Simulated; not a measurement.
**MgBH (singlet): the correlation ladder at scale of all distances = 1.489, cc-pVDZ**

Aim: climb from Hartree-Fock through coupled cluster and multireference methods for MgBH (singlet) at one geometry and basis, and see what each rung misses.

The runs use an electronic-structure code, Gaussian basis; cc-pVDZ, core rule «outside noble gas», up to 6 orbitals frozen.

The runs, in order: UHF; CCSD(T) on RHF; CCSD(T) on UHF; BCCD(T) on RHF; CISD; CCSDT(Q) on RHF; CCSDT(Q) on UHF; CASSCF and MRCISD+Q, 2 electrons in 2 orbitals; CASSCF and NEVPT2, 2 electrons in 2 orbitals; CASSCF and MRCISD+Q, 6 electrons in 9 orbitals; CASSCF and NEVPT2, 6 electrons in 9 orbitals; Full CI.

19 further runs of the same task are left out: 4 for a known fault of the program, 12 that didn't finish, 3 set aside as unsound or not needed. Runs told in other sessions of the task aren't counted.

## Step 1: The system

The geometry derives from a PBE0/def2-TZVP stationary point (not a proven minimum). All distances are scaled together.

3 atoms, charge 0, spin multiplicity 1.

Atoms are counted from 1 here; the program's logs count them from 0.

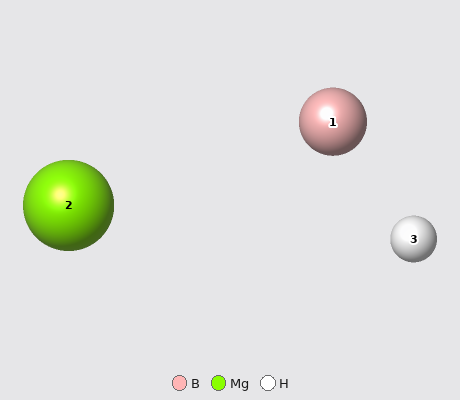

The geometry (boron pink, magnesium green, hydrogen white); atoms are numbered from 1 in the order of the file.

In the tables R marks a restricted determinant and U an unrestricted one; 'pair' is the active space of 2 electrons in 2 orbitals; 'valence' is the active space of 6 electrons in 9 orbitals; energies count from the table's Hartree-Fock row.

## Step 2: UHF

Input file in.yaml:

```yaml
crystal:
  periodic: [false, false, false]
  atoms:
    - {symbol: B, position_ang: [0.000000, -0.282710, 2.368772]}
    - {symbol: Mg, position_ang: [0.000000, 0.067258, -1.181097]}
    - {symbol: H, position_ang: [0.000000, 1.410469, 3.073375]}
basis:
  gaussian: {orbitals: cc-pVDZ}
magnetization: {spin_polarized: true, initial_magnetization: 0}
hamiltonian: {xc: hf}
output: {orbitals: {seedname: orbitals}}
```

Run with:

```console
> dft run in.yaml --threads 1 --pin off --events-out ev --progress --plain --max-ram 2393MiB
```

Standard output:

```text
Functional definition: HF
  name "HF"
  cite "Fock, Z. Phys. 61, 126 (1930) doi:10.1007/BF01340294"
  parent pbe
  exchange = exact_x
  correlation = 0
343 factors; integrals over basis functions are off by at most 6.5e-4 eV
mean field evaluation 1: about -6112.9105 eV, gradient 6.6e0 eV
mean field evaluation 2: about -6112.9170 eV, gradient 6.6e0 eV
mean field evaluation 4: about -6113.6721 eV, gradient 7.5e-1 eV
mean field evaluation 8: about -6113.6873 eV, gradient 1.2e-3 eV
mean field evaluation 16: about -6113.7339 eV, gradient 4.1e-1 eV
mean field evaluation 32: about -6113.7497 eV, gradient 3.2e-3 eV
mean field evaluation 64: about -6113.7649 eV, gradient 1.9e-6 eV
mean field evaluation 96: about -6113.7619 eV, gradient 2.8e-2 eV
mean field evaluation 128: about -6113.7522 eV, gradient 2.3e-1 eV
mean field evaluation 160: about -6113.7634 eV, gradient 3.2e-2 eV
mean field evaluation 192: about -6113.7244 eV, gradient 3.3e-1 eV
mean field evaluation 224: about -6113.6873 eV, gradient 1.3e-5 eV
mean field -6113.76489478 eV, -224.6767158244 hartree, gradient 8.4e-7 eV, S^2 0.434067; 4 other end points of the search recorded, 0 dependent functions left out
reference -6113.76489478 eV, -224.6767158244 hartree; 9, 9 occupied and 28, 28 virtual orbitals, 343 factors
Total energy: -6113.76489478 eV, -224.6767158244 hartree
```

Wall time 0.78 s (1 thread of Intel Xeon at 2.60GHz, shared host).

From the report: ⟨S²⟩ of the determinant 0.434 (pure singlet: 0.00).

The unrestricted solution breaks the spin symmetry, so the restricted determinant is unstable here.

## Step 3: CCSD(T) on RHF

in.yaml, as its differences from that of step 2:

```diff
@@ -8,4 +8,3 @@
   gaussian: {orbitals: cc-pVDZ}
-magnetization: {spin_polarized: true, initial_magnetization: 0}
-hamiltonian: {xc: hf}
-output: {orbitals: {seedname: orbitals}}
+magnetization: {spin_polarized: false}
+correlation: {method: ccsd_t, electrons: outside_noble_gas}
```

The command is unchanged.

Standard output:

```text
Functional definition: HF
  name "HF"
  cite "Fock, Z. Phys. 61, 126 (1930) doi:10.1007/BF01340294"
  parent pbe
  exchange = exact_x
  correlation = 0
343 factors; integrals over basis functions are off by at most 6.5e-4 eV
mean field evaluation 1: about -6112.9142 eV, gradient 9.4e0 eV
mean field evaluation 2: about -6112.9146 eV, gradient 9.4e0 eV
mean field evaluation 4: about -6113.6738 eV, gradient 1.1e0 eV
mean field evaluation 8: about -6113.6873 eV, gradient 4.3e-4 eV
mean field evaluation 16: about -6088.7691 eV, gradient 2.2e1 eV
mean field evaluation 32: about -6106.6917 eV, gradient 1.5e-4 eV
mean field evaluation 64: about -6090.3468 eV, gradient 1.7e1 eV
mean field evaluation 96: about -6106.6917 eV, gradient 1.6e-2 eV
mean field -6113.68731017 eV, -224.6738646426 hartree, gradient 1.8e-6 eV, S^2 0.000000; 5 other end points of the search recorded, 0 dependent functions left out; unrestricted orbitals would lower it
determinant -6113.68731017 eV, -224.6738646426 hartree, with singles and doubles -6117.31559071 eV, -224.8072014932 hartree
determinant -6106.69166476 eV, -224.4167794155 hartree, with singles and doubles -6110.38454610 eV, -224.5524903016 hartree
6 core orbitals not correlated: weight in the atoms' cores, before any rotation towards them, 1.000 or more for the frozen orbitals, at most 0.000 for the correlated occupied ones
reference -6113.68731017 eV, -224.6738646426 hartree; 3, 3 occupied and 28, 28 virtual orbitals, 343 factors
second order -2.45615851 eV of doubles, -0.00000000 eV of singles
cycle   1  -3.62812606 eV  change    1.5e-4 eV  update   7.5e-4
cycle   2  -3.62792312 eV  change    2.0e-4 eV  update   4.9e-4
cycle   3  -3.62776640 eV  change    1.6e-4 eV  update   3.0e-4
cycle   4  -3.62780420 eV  change   -3.8e-5 eV  update   1.3e-4
cycle   5  -3.62792365 eV  change   -1.2e-4 eV  update   6.3e-5
cycle   6  -3.62795294 eV  change   -2.9e-5 eV  update   2.1e-5
cycle   7  -3.62794442 eV  change    8.5e-6 eV  update   8.1e-6
cycle   8  -3.62792626 eV  change    1.8e-5 eV  update   3.8e-6
cycle   9  -3.62792468 eV  change    1.6e-6 eV  update   1.4e-6
perturbative correction -0.08205865 eV, -0.0030155999 hartree
Total energy: -6117.39729351 eV, -224.8102040156 hartree
```

It took 0.6 s on 1 thread of Intel Xeon at 2.60GHz, shared host.

From the report: correlation -3.7100 eV; T1 0.020; largest double amplitude 0.14.

## Step 4: CCSD(T) on UHF

in.yaml, as its differences from that of step 3:

```diff
@@ -8,3 +8,3 @@
   gaussian: {orbitals: cc-pVDZ}
-magnetization: {spin_polarized: false}
+magnetization: {spin_polarized: true, initial_magnetization: 0}
 correlation: {method: ccsd_t, electrons: outside_noble_gas}
```

The command is unchanged.

Standard output:

```text
Functional definition: HF
  name "HF"
  cite "Fock, Z. Phys. 61, 126 (1930) doi:10.1007/BF01340294"
  parent pbe
  exchange = exact_x
  correlation = 0
343 factors; integrals over basis functions are off by at most 6.5e-4 eV
mean field evaluation 1: about -6112.9105 eV, gradient 6.6e0 eV
mean field evaluation 2: about -6112.9170 eV, gradient 6.6e0 eV
mean field evaluation 4: about -6113.6721 eV, gradient 7.5e-1 eV
mean field evaluation 8: about -6113.6873 eV, gradient 1.2e-3 eV
mean field evaluation 16: about -6113.7339 eV, gradient 4.3e-1 eV
mean field evaluation 32: about -6113.7494 eV, gradient 4.2e-2 eV
mean field evaluation 64: about -6113.7649 eV, gradient 3.0e-8 eV
mean field evaluation 96: about -6113.6873 eV, gradient 2.6e-6 eV
mean field evaluation 128: about -6113.7638 eV, gradient 2.4e-2 eV
mean field evaluation 160: about -6113.7648 eV, gradient 2.9e-2 eV
mean field evaluation 192: about -6109.3688 eV, gradient 9.2e0 eV
mean field evaluation 224: about -6112.2178 eV, gradient 3.6e0 eV
mean field evaluation 256: about -6112.8365 eV, gradient 7.2e-1 eV
mean field evaluation 288: about -6113.0286 eV, gradient 1.2e0 eV
mean field evaluation 320: about -6112.7960 eV, gradient 1.3e-1 eV
mean field evaluation 352: about -6113.7572 eV, gradient 2.1e-1 eV
mean field evaluation 384: about -6111.1536 eV, gradient 2.2e-1 eV
mean field evaluation 416: about -6111.1960 eV, gradient 3.0e-1 eV
mean field evaluation 448: about -6111.1755 eV, gradient 2.4e-1 eV
mean field evaluation 480: about -6110.9669 eV, gradient 4.5e-1 eV
mean field evaluation 512: about -6111.0963 eV, gradient 9.4e-1 eV
mean field evaluation 544: about -6110.6156 eV, gradient 1.6e0 eV
mean field evaluation 576: about -6109.8836 eV, gradient 6.6e0 eV
mean field -6113.76489478 eV, -224.6767158244 hartree, gradient 6.9e-9 eV, S^2 0.434067; 13 other end points of the search recorded, 0 dependent functions left out
determinant -6113.76489478 eV, -224.6767158244 hartree, with singles and doubles -6117.25961850 eV, -224.8051445523 hartree
determinant -6112.80948455 eV, -224.6416051460 hartree, with singles and doubles -6115.48593522 eV, -224.7399628941 hartree
determinant -6112.75009745 eV, -224.6394227105 hartree, with singles and doubles -6115.42876948 eV, -224.7378620918 hartree
determinant -6113.68731017 eV, -224.6738646426 hartree, with singles and doubles -6117.31565172 eV, -224.8072037352 hartree
6 core orbitals not correlated: weight in the atoms' cores, before any rotation towards them, 1.000 or more for the frozen orbitals, at most 0.000 for the correlated occupied ones
reference -6113.76489478 eV, -224.6767158244 hartree; 3, 3 occupied and 28, 28 virtual orbitals, 343 factors
second order -2.14823625 eV of doubles, -0.00000000 eV of singles
cycle   1  -3.49569205 eV  change   -9.7e-4 eV  update   1.1e-2
cycle   2  -3.50400029 eV  change   -8.3e-3 eV  update   9.2e-3
cycle   3  -3.51010364 eV  change   -6.1e-3 eV  update   5.6e-3
cycle   4  -3.51808519 eV  change   -8.0e-3 eV  update   3.8e-3
cycle   5  -3.52711619 eV  change   -9.0e-3 eV  update   2.2e-3
cycle   6  -3.53255366 eV  change   -5.4e-3 eV  update   1.0e-3
cycle   7  -3.53423665 eV  change   -1.7e-3 eV  update   4.1e-4
cycle   8  -3.53423657 eV  change    8.3e-8 eV  update   2.1e-4
cycle   9  -3.53403181 eV  change    2.0e-4 eV  update   8.5e-5
cycle  10  -3.53406155 eV  change   -3.0e-5 eV  update   4.0e-5
cycle  11  -3.53411224 eV  change   -5.1e-5 eV  update   2.0e-5
cycle  12  -3.53413063 eV  change   -1.8e-5 eV  update   9.9e-6
cycle  13  -3.53413282 eV  change   -2.2e-6 eV  update   5.1e-6
perturbative correction -0.09419270 eV, -0.0034615178 hartree
Total energy: -6117.39322030 eV, -224.8100543279 hartree
```

It took 4.3 s on 1 thread of Intel Xeon at 2.60GHz, shared host.

From the report: ⟨S²⟩ of the determinant 0.434 (pure singlet: 0.00); correlation -3.6283 eV; T1 0.116; largest double amplitude 0.14.

## Step 5: BCCD(T) on RHF

in.yaml, as its differences from that of step 4:

```diff
@@ -8,3 +8,3 @@
   gaussian: {orbitals: cc-pVDZ}
-magnetization: {spin_polarized: true, initial_magnetization: 0}
-correlation: {method: ccsd_t, electrons: outside_noble_gas}
+magnetization: {spin_polarized: false}
+correlation: {method: bccd_t, electrons: outside_noble_gas}
```

Same command.

Standard output:

```text
Functional definition: HF
  name "HF"
  cite "Fock, Z. Phys. 61, 126 (1930) doi:10.1007/BF01340294"
  parent pbe
  exchange = exact_x
  correlation = 0
343 factors; integrals over basis functions are off by at most 6.5e-4 eV
mean field evaluation 1: about -6112.9142 eV, gradient 9.4e0 eV
mean field evaluation 2: about -6112.9146 eV, gradient 9.4e0 eV
mean field evaluation 4: about -6113.6738 eV, gradient 1.1e0 eV
mean field evaluation 8: about -6113.6873 eV, gradient 4.3e-4 eV
mean field evaluation 16: about -6088.7691 eV, gradient 2.2e1 eV
mean field evaluation 32: about -6106.6917 eV, gradient 1.5e-4 eV
mean field evaluation 64: about -6090.3468 eV, gradient 1.7e1 eV
mean field evaluation 96: about -6106.6917 eV, gradient 1.6e-2 eV
mean field -6113.68731017 eV, -224.6738646426 hartree, gradient 1.8e-6 eV, S^2 0.000000; 5 other end points of the search recorded, 0 dependent functions left out; unrestricted orbitals would lower it
determinant -6113.68731017 eV, -224.6738646426 hartree, with singles and doubles -6117.31559071 eV, -224.8072014932 hartree
determinant -6106.69166476 eV, -224.4167794155 hartree, with singles and doubles -6110.38454610 eV, -224.5524903016 hartree
6 core orbitals not correlated: weight in the atoms' cores, before any rotation towards them, 1.000 or more for the frozen orbitals, at most 0.000 for the correlated occupied ones
reference -6113.68731017 eV, -224.6738646426 hartree; 3, 3 occupied and 28, 28 virtual orbitals, 343 factors
second order -2.45615851 eV of doubles, -0.00000000 eV of singles
cycle   1  -3.62489446 eV  change    3.4e-3 eV  update   7.0e-3
cycle   2  -3.62212581 eV  change    2.8e-3 eV  update   1.3e-3
cycle   3  -3.62108892 eV  change    1.0e-3 eV  update   6.9e-4
cycle   4  -3.62061996 eV  change    4.7e-4 eV  update   2.5e-4
cycle   5  -3.62056040 eV  change    6.0e-5 eV  update   1.2e-4
cycle   6  -3.62058845 eV  change   -2.8e-5 eV  update   6.3e-5
cycle   7  -3.62061894 eV  change   -3.0e-5 eV  update   2.9e-5
cycle   8  -3.62062675 eV  change   -7.8e-6 eV  update   1.3e-5
cycle   9  -3.62062592 eV  change    8.3e-7 eV  update   5.0e-6
perturbative correction -0.08834561 eV, -0.0032466412 hartree
Total energy: -6117.39628170 eV, -224.8101668322 hartree
```

It took 0.72 s on 1 thread of Intel Xeon at 2.60GHz, shared host.

From the report: correlation -3.7090 eV; largest double amplitude 0.14.

## Step 6: CISD

in.yaml, as its differences from that of step 5:

```diff
@@ -8,3 +8,2 @@
   gaussian: {orbitals: cc-pVDZ}
-magnetization: {spin_polarized: false}
-correlation: {method: bccd_t, electrons: outside_noble_gas}
+correlation: {active_space: {ras: {orbitals: [3, 0, 28], electrons: 6, max_holes: 2, max_particles: 2}, fixed_orbitals: true}}
```

The command is unchanged.

Standard output:

```text
Functional definition: HF
  name "HF"
  cite "Fock, Z. Phys. 61, 126 (1930) doi:10.1007/BF01340294"
  parent pbe
  exchange = exact_x
  correlation = 0
343 factors; integrals over basis functions are off by at most 6.5e-4 eV
mean field evaluation 1: about -6112.9142 eV, gradient 9.4e0 eV
mean field evaluation 2: about -6112.9146 eV, gradient 9.4e0 eV
mean field evaluation 4: about -6113.6738 eV, gradient 1.1e0 eV
mean field evaluation 8: about -6113.6873 eV, gradient 4.3e-4 eV
mean field evaluation 16: about -6113.6852 eV, gradient 3.8e-1 eV
mean field evaluation 32: about -6107.0877 eV, gradient 2.7e0 eV
mean field -6113.68731017 eV, -224.6738646426 hartree, gradient 1.8e-6 eV, S^2 0.000000; 5 other end points of the search recorded, 0 dependent functions left out
reference -6113.68731017 eV, -224.6738646426 hartree; 9, 9 occupied and 28, 28 virtual orbitals, 343 factors
state -6117.00973643 eV, -224.7959615556 hartree
Total energy: -6117.00973643 eV, -224.7959615556 hartree
```

Wall time 0.57 s (1 thread of Intel Xeon at 2.60GHz, shared host).

From the report: 5,335 determinants.

## Step 7: CCSDT(Q) on RHF

in.yaml, as its differences from that of step 6:

```diff
@@ -8,2 +8,3 @@
   gaussian: {orbitals: cc-pVDZ}
-correlation: {active_space: {ras: {orbitals: [3, 0, 28], electrons: 6, max_holes: 2, max_particles: 2}, fixed_orbitals: true}}
+magnetization: {spin_polarized: false}
+correlation: {method: ccsdt_q, electrons: outside_noble_gas}
```

Launched as before.

Standard output:

```text
Functional definition: HF
  name "HF"
  cite "Fock, Z. Phys. 61, 126 (1930) doi:10.1007/BF01340294"
  parent pbe
  exchange = exact_x
  correlation = 0
662 factors; integrals over basis functions are off by at most 1.5e-7 eV
mean field evaluation 1: about -6112.9142 eV, gradient 9.4e0 eV
mean field evaluation 2: about -6112.9146 eV, gradient 9.4e0 eV
mean field evaluation 4: about -6113.6738 eV, gradient 1.1e0 eV
mean field evaluation 8: about -6113.6873 eV, gradient 4.4e-4 eV
mean field evaluation 16: about -6088.7693 eV, gradient 2.2e1 eV
mean field evaluation 32: about -6106.6917 eV, gradient 1.8e-4 eV
mean field evaluation 64: about -6090.3463 eV, gradient 1.7e1 eV
mean field evaluation 96: about -6106.6917 eV, gradient 1.6e-2 eV
mean field -6113.68731298 eV, -224.6738647460 hartree, gradient 2.2e-6 eV, S^2 0.000000; 5 other end points of the search recorded, 0 dependent functions left out; unrestricted orbitals would lower it
determinant -6113.68731298 eV, -224.6738647460 hartree, with singles and doubles -6117.31560841 eV, -224.8072021438 hartree
determinant -6106.69169764 eV, -224.4167806241 hartree, with singles and doubles -6110.38458716 eV, -224.5524918107 hartree
6 core orbitals not correlated: weight in the atoms' cores, before any rotation towards them, 1.000 or more for the frozen orbitals, at most 0.000 for the correlated occupied ones
reference -6113.68731298 eV, -224.6738647460 hartree; 3, 3 occupied and 28, 28 virtual orbitals, 662 factors
second order -2.45619425 eV of doubles, -0.00000000 eV of singles
cycle   1  -3.12738656 eV  change   -6.7e-1 eV  update   1.0e-1
cycle   2  -3.61646265 eV  change   -4.9e-1 eV  update   5.4e-2
cycle   3  -3.71345165 eV  change   -9.7e-2 eV  update   2.4e-2
cycle   4  -3.72912968 eV  change   -1.6e-2 eV  update   8.6e-3
cycle   5  -3.73327966 eV  change   -4.1e-3 eV  update   3.6e-3
cycle   6  -3.73417300 eV  change   -8.9e-4 eV  update   1.9e-3
cycle   7  -3.73334290 eV  change    8.3e-4 eV  update   1.1e-3
cycle   8  -3.73369589 eV  change   -3.5e-4 eV  update   6.9e-4
cycle   9  -3.73432104 eV  change   -6.3e-4 eV  update   3.9e-4
cycle  10  -3.73397260 eV  change    3.5e-4 eV  update   1.5e-4
cycle  11  -3.73393537 eV  change    3.7e-5 eV  update   6.3e-5
cycle  12  -3.73393281 eV  change    2.6e-6 eV  update   3.0e-5
cycle  13  -3.73395879 eV  change   -2.6e-5 eV  update   1.6e-5
cycle  14  -3.73397649 eV  change   -1.8e-5 eV  update   7.7e-6
cycle  15  -3.73397454 eV  change    1.9e-6 eV  update   4.1e-6
cycle  16  -3.73397192 eV  change    2.6e-6 eV  update   2.0e-6
cycle  17  -3.73397090 eV  change    1.0e-6 eV  update   1.1e-6
cycle  18  -3.73397042 eV  change    4.8e-7 eV  update   7.2e-7
perturbative correction -0.00265313 eV, -0.0000975008 hartree
Total energy: -6117.42393653 eV, -224.8111831288 hartree
```

It took 2.2 s on 1 thread of Intel Xeon at 2.60GHz, shared host.

From the report: correlation -3.7366 eV; T1 0.020; largest double amplitude 0.15.

(Continued in part 2 of 2.)
